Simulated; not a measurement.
# MnCH2 (sextet): inputs that go wrong at distance Mn1–C2 = 1.625 Å

3 inputs are run for MnCH2 (sextet) as typed; the log has to tell whether the result can be used and what must change.

Program: an electronic-structure code, Gaussian basis. Level of theory: the settings change from run to run. These are calculated values, not measurements.

## (1) What is computed

The geometry derives from a PBE0/def2-TZVP stationary point (not a proven minimum). One bond is set to the value named and the two fragments are kept rigid. Outer-core shells of the metal stay frozen.

4 atoms, charge 0, spin multiplicity 6.

Atoms are counted from 1 here; the program's logs count them from 0.

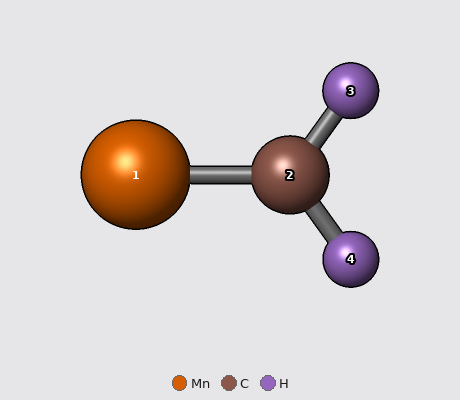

The geometry (manganese orange, carbon brown, hydrogen purple); atoms are numbered from 1 in the order of the file.

## (2) Input 1

in.yaml

```yaml
crystal:
  periodic: [false, false, false]
  atoms:
    - {symbol: Mn, position_ang: [0.000000, 0.000000, 0.349172]}
    - {symbol: C, position_ang: [0.000000, 0.000000, -1.275828]}
    - {symbol: H, position_ang: [0.000000, 0.890458, -1.914433]}
    - {symbol: H, position_ang: [0.000000, -0.890458, -1.914433]}
basis:
  gaussian: {orbitals: STO-3G}
magnetization: {spin_polarized: false, initial_magnetization: 5}
correlation: {method: CCSDT(Q), electrons: outside_noble_gas}
accuracy: high
```

Started as:

```console
dft run in.yaml --threads 1 --pin off --events-out ev --progress --plain --max-ram 2393MiB
```

Output:

```text
Error: YAML parse error: error: line 11 column 23: unknown variant `CCSDT(Q)`, expected one of mp2, rpa, ccsd, ccsd_t, bccd, bccd_t, ccsdt, ccsdt_q, ccsdt_q_b, ccsdtq, fci, sc_nevpt2, fic_nevpt4_sd, fic_mrcisd_q, fic_mrcisd_q_relaxed
  --> <input>:11:23
   |
 9 |   gaussian: {orbitals: STO-3G}
10 | magnetization: {spin_polarized: false, initial_magnetization: 5}
11 | correlation: {method: CCSDT(Q), electrons: outside_noble_gas}
   |                       ^ unknown variant `CCSDT(Q)`, expected one of mp2, rpa, ccsd, ccsd_t, bccd, bccd_t, ccsdt, ccsdt_q, ccsdt_q_b, ccsdtq, fci, sc_nevpt2, fic_nevpt4_sd, fic_mrcisd_q, fic_mrcisd_q_relaxed
12 | accuracy: high
   |
```

It took 0.03 s on 1 thread of Intel Xeon Platinum 8488C, shared host.

What is wrong: The run was refused. The method's name isn't one that the program knows. Fix: name one from the list in the message.

## (3) Input 2

in.yaml

```yaml
crystal:
  periodic: [false, false, false]
  atoms:
    - {symbol: Mn, position_ang: [0.000000, 0.000000, 0.349172]}
    - {symbol: C, position_ang: [0.000000, 0.000000, -1.275828]}
    - {symbol: H, position_ang: [0.000000, 0.890458, -1.914433]}
    - {symbol: H, position_ang: [0.000000, -0.890458, -1.914433]}
basis:
  gaussian: {orbitals: def2-SVP}
magnetization: {spin_polarized: false, initial_magnetization: 5}
correlation: {active_space: {window: {electrons: 40, orbitals: 30}}}
```

The command is unchanged.

Output:

```text
Functional definition: HF
  name "HF"
  cite "Fock, Z. Phys. 61, 126 (1930) doi:10.1007/BF01340294"
  parent pbe
  exchange = exact_x
  correlation = 0
605 factors; integrals over basis functions are off by at most 1.3e-3 eV
mean field evaluation 1: about -32336.1585 eV, gradient 2.8e1 eV
mean field evaluation 2: about -32336.2629 eV, gradient 2.8e1 eV
mean field evaluation 4: about -32339.1751 eV, gradient 7.4e0 eV
mean field evaluation 8: about -32339.8468 eV, gradient 1.4e0 eV
mean field evaluation 16: about -32339.8671 eV, gradient 2.0e-6 eV
mean field evaluation 32: about -32337.8998 eV, gradient 4.7e-5 eV
mean field evaluation 64: about -32336.6753 eV, gradient 2.0e1 eV
mean field evaluation 96: about -32337.3134 eV, gradient 1.9e1 eV
mean field evaluation 128: about -32339.8656 eV, gradient 2.4e-1 eV
mean field -32339.86712995 eV, -1188.4681962764 hartree, gradient 1.7e-6 eV, S^2 8.750000; 10 other end points of the search recorded, 0 dependent functions left out
reference -32339.86712995 eV, -1188.4681962764 hartree; 19, 14 occupied and 36, 41 virtual orbitals, 605 factors
Error: 40 electrons in 30 orbitals form no window around the highest filled level of the reference
```

Run time: 3.8 s. Hardware: 1 thread of Intel Xeon Platinum 8488C, shared host.

**Diagnosis.** The run stopped with an error. The active window can't be built from these electrons and orbitals. To mend it, choose counts that fit the spin, the electrons and the basis.

## (4) Input 3

in.yaml

```yaml
crystal:
  periodic: [false, false, false]
  atoms:
    - {symbol: Mn, position_ang: [0.000000, 0.000000, 0.349172]}
    - {symbol: C, position_ang: [0.000000, 0.000000, -1.275828]}
    - {symbol: H, position_ang: [0.000000, 0.890458, -1.914433]}
    - {symbol: H, position_ang: [0.000000, -0.890458, -1.914433]}
basis:
  gaussian: {orbitals: STO-3G, point_charges: [{charge: 1.00, position_ang: [3.813, -0.692, 0.710]}]}
magnetization: {spin_polarized: false, initial_magnetization: 5}
correlation: {method: sc_nevpt2, electrons: outside_noble_gas, active_space: {window: {electrons: 7, orbitals: 7}, places: [1, 2]}}
```

Same command.

Output:

```text
Error: invalid value for `correlation.active_space`: name one of window, places and ras
```

It took 0.03 s on 1 thread of Intel Xeon Platinum 8488C, shared host.

What is wrong: The run was refused. The active space is defined twice. To mend it, keep one definition.

## (5) Summary

```tsv
input	level	ended	cause	time
1	'CCSDT(Q)'/STO-3G	refused	the method's name isn't one that the program knows	0.03 s
2	CASSCF(40,30)/def2-SVP	stopped by an error	the active window can't be built from these electrons and orbitals	3.8 s
3	NEVPT2(7,7)/STO-3G	refused	the active space is defined twice	0.03 s
```

2 refused, 1 stopped by an error.
